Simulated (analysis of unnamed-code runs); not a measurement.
# Levels of V_Cu(1) in a monolayer of Cu₂SO₄

A Cu vacancy (V_Cu(1)) in a single layer of Cu₂SO₄, cut from the Fddd crystal, in a cell of 42 atoms before the defect (PBEsol). None of the levels drawn is filled. The number in brackets tells inequivalent sites apart, in the order of the run's input.

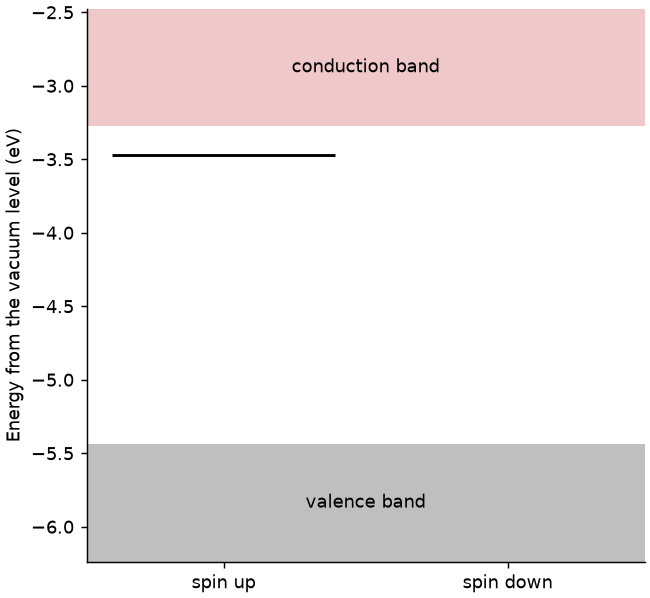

The host's gap runs from 5.44 to 3.28 eV below the vacuum, so it is 2.16 eV wide. PBEsol makes the gap too small as a rule. More than 0.15 eV from its edges the defect has no filled level, and one empty one, 1.97 eV (spin up) above the valence edge. The neutral defect costs 0.16 eV if Cu is exchanged with the pure element, which is one end of the range of conditions. Only a total moment of 1 μB was run, so a state with another moment may lie lower. One more level (one empty) lies closer to the band edges and is left out, since in such a cell it can't be told from the host's. The layer was cut from the bulk crystal; whether it can stand alone isn't tested. These are one-particle levels of the neutral defect at the zone centre; they show where charge could go, not at which Fermi level the charge changes.

Unless a measurement is named, the values are calculated.

Wall times in the study that this comes from, which may hold more runs than are used here (cutoff 420 eV), all on 4 threads of Intel Xeon Platinum 8488C (Sapphire Rapids), shared host:

| run | level | formula | atoms | k-mesh | wall time |
| --- | --- | --- | --- | --- | --- |
| cell relaxation | PBEsol | Cu2SO4 | 7 | 8×8×1 | 75 s |
| SCF | PBEsol | Cu2SO4 | 42 | 2×1×1 | 17 s |
| relaxation of atoms | PBEsol | Cu2SO4 | 42 | 2×1×1 | 1.7 min |
| SCF and bands | PBEsol | Cu2SO4 | 7 | 4×3×1 | 21 s |
| relaxation of atoms | PBEsol, spin-polarised | Cu11S6O24 | 41 | 2×1×1 | 5.8 min |
| SCF and DOS | PBEsol, spin-polarised | Cu11S6O24 | 41 | 2×1×1 | 3.3 min |
